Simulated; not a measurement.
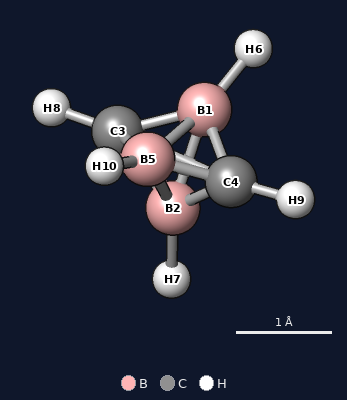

The input geometry (ball-and-stick view, seen at a tilt; atoms are numbered from 1 in the order of the input). Bond lengths as drawn: B–B 1.10 to 1.11 Å, B–C 0.94 to 1.01 Å, B–H 0.82 to 0.94 Å, C–C 1.48 Å and C–H 0.76 to 0.80 Å.

## C₂H₅B₃ (charge +1): single-point calculation

- system: C₂H₅B₃ (closo-1,5-C2B3), charge +1, multiplicity 2
- method: UKS wB97M-V/6-31G*

Some settings of this run were made unusual or wrong on purpose. The geometry was changed on purpose from one at this level: PBE0-D4/def2-SVP.

## Input file
```yaml
crystal:
  periodic: [false, false, false]
  atoms:
    - {symbol: B, position_ang: [0.087117, 0.403526, 0.489458]}
    - {symbol: B, position_ang: [0.398416, -0.494314, -0.070019]}
    - {symbol: C, position_ang: [0.478934, 0.448779, -0.379749]}
    - {symbol: C, position_ang: [-0.478935, -0.384666, 0.379750]}
    - {symbol: B, position_ang: [-0.473086, 0.105915, -0.419442]}
    - {symbol: H, position_ang: [0.158674, 0.857532, 1.213535]}
    - {symbol: H, position_ang: [0.987797, -1.225552, -0.148800]}
    - {symbol: H, position_ang: [0.938137, 0.879070, -0.867849]}
    - {symbol: H, position_ang: [-0.938137, -0.753485, 0.867854]}
    - {symbol: H, position_ang: [-1.005352, 0.192939, -1.039938]}
basis:
  gaussian: {orbitals: "6-31G*"}
total_charge: 1
magnetization: {spin_polarized: true, initial_magnetization: 1}
hamiltonian: {xc: {name: wB97M-V}}
scf: {lower_state_search: light}
```

Machine: 2 threads of Arm Neoverse N1, 23 GiB of memory available, shared host.

Launch command:
```bash
dft run in.yaml --threads 2 --pin off --events-out ev --progress --plain --max-ram 4352MiB
```

## Log
```
Functional definition: wB97M-V
  name "wB97M-V"
  cite "Mardirossian & Head-Gordon, J. Chem. Phys. 144, 214110 (2016) doi:10.1063/1.4952647"
  cite "Becke, J. Chem. Phys. 107, 8554 (1997) doi:10.1063/1.475007"
  cite "Vydrov & Van Voorhis, J. Chem. Phys. 133, 244103 (2010) doi:10.1063/1.3521275"
  # Of w^i u^j: cxij and so on, Table III.
  parameter omega = 0.3/bohr
  parameter cx = 0.15
  parameter cx01 = 1.007
  parameter cx10 = 0.259
  parameter css00 = 0.443
  parameter css04 = -1.437
  parameter css10 = -4.535
  parameter css20 = -3.390
  parameter css43 = 4.278
  parameter cos00 = 1.000
  parameter cos10 = 1.358
  parameter cos20 = 2.924
  parameter cos21 = -8.812
  parameter cos60 = -1.390
  parameter cos61 = 9.142
  parameter b = 6.0
  parameter c = 0.01
  gx(w, u) = 1 - cx + cx01*u + cx10*w
  gss(w, u) = css00 + css04*u^4 + css10*w + css20*w^2 + css43*w^4*u^3
  gos(w, u) = cos00 + cos10*w + (cos20 + cos21*u)*w^2 + (cos60 + cos61*u)*w^6
  exchange = spin_sum(e_x_unif_sr(omega)*gx(b97_w, b97_u_x)) + cx*exact_x_sr(omega) + exact_x_lr(omega)
  correlation = spin_sum(e_c_pw_mod_same_spin*gss(b97_w, b97_u_same))
      + integral(e_c_pw_mod_opposite_spin*gos(b97_w_opposite, b97_u_opposite)) + vv10(b, c)
969 factors; their error is unknown
230 factors; integrals over basis functions are off by at most 1.1e-6 eV
mean field evaluation 1: about -4037.4634 eV, gradient 1.1e2 eV
mean field evaluation 2: about -4038.1740 eV, gradient 1.1e2 eV
mean field evaluation 4: about -4078.3478 eV, gradient 6.7e0 eV
mean field evaluation 8: about -4078.6762 eV, gradient 8.2e-1 eV
mean field evaluation 16: about -4079.0164 eV, gradient 4.0e-3 eV
mean field evaluation 32: about -4078.1857 eV, gradient 6.4e0 eV
mean field -4079.01638064 eV, -149.9010871320 hartree, gradient 1.5e-5 eV, S^2 0.752996; 4 other end points of the search recorded, 0 dependent functions left out
reference -4079.01641082 eV, -149.9010882410 hartree; 16, 15 occupied and 69, 70 virtual orbitals, 969 factors
Total energy: -4079.01641082 eV, -149.9010882410 hartree
```

## Outcome

| quantity | value |
| --- | --- |
| outcome | converged |
| total energy | −4079.0164 eV |
| ⟨S²⟩ | 0.753 |
| SCF solution under orbital rotations | stable |
| wall time | 42 s (CPU time 83 s) |
| peak memory | 0.41 GiB |

## What went wrong

This input holds a deliberate fault: squeeze. The run converged all the same; its numbers are those of the faulty input and shouldn't be used.
